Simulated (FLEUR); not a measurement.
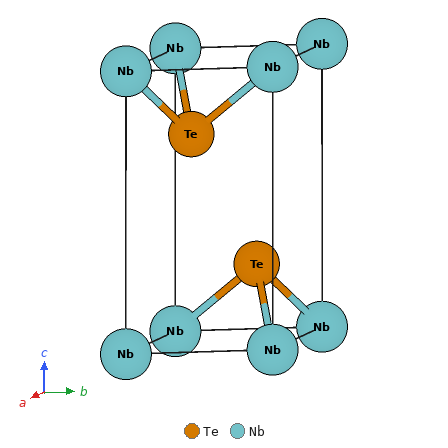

System: NbTe₂, space group P-3m1 (No. 164). The picture shows the conventional cell.

Structure:
```
Te Nb
1.0
     3.72046    0.00000    0.00000
    -1.86023    3.22202    0.00000
     0.00000    0.00000    7.14827
Te Nb
2 1
Direct
  0.33333 0.66667 0.25437
  0.66667 0.33333 0.74563
  0.00000 0.00000 0.00000
```

Computed with FLEUR MaX-R8.1 (later development tree): all-electron LAPW DFT, no spin polarisation; energies at scaled volumes of the given cell, shape and fractions fixed, counted from the fit's minimum, third-order Birch-Murnaghan fit. Level: r2SCAN.

| setting | value |
| --- | --- |
| k mesh | 8×8×4 |
| occupations | Fermi–Dirac |
| smearing width | 0.05 eV |
| potentials | all electron |
| program settings | basis FLAPW, kmax 4.34 1/bohr |

Describe the result: the energy against volume. The volume takes the values 26.85, 27.42, 28.56, 29.71, 30.28 Å³/atom.

A third-order Birch–Murnaghan fit gives V0 = 28.35 Å³/atom, B0 = 79.1 GPa and B′ = 3.9. The energy is 21.40 meV/atom at volume 26.85 Å³/atom and 29.03 meV/atom at 30.28 Å³/atom; the lowest computed point is at volume 28.56 Å³/atom (0.38 meV/atom), and no other minimum shows.

| volume (Å³/atom) | energy (meV/atom) |
| --- | --- |
| 26.85 | 21.40 |
| 27.42 | 7.94 |
| 28.56 | 0.38 |
| 29.71 | 14.85 |
| 30.28 | 29.03 |

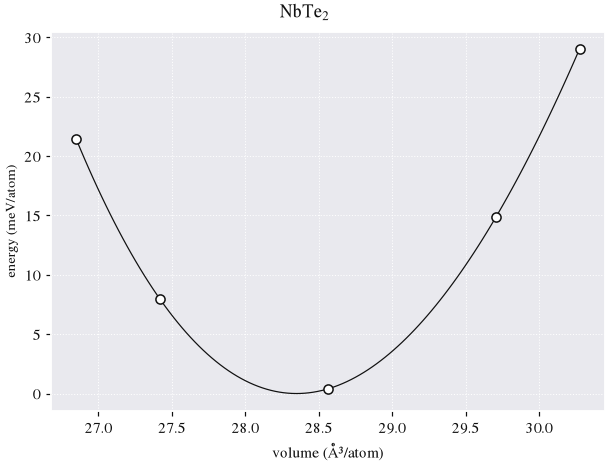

Keep in mind: shape and atomic fractions are frozen while scaling, which makes layered, chain and framework solids too stiff.
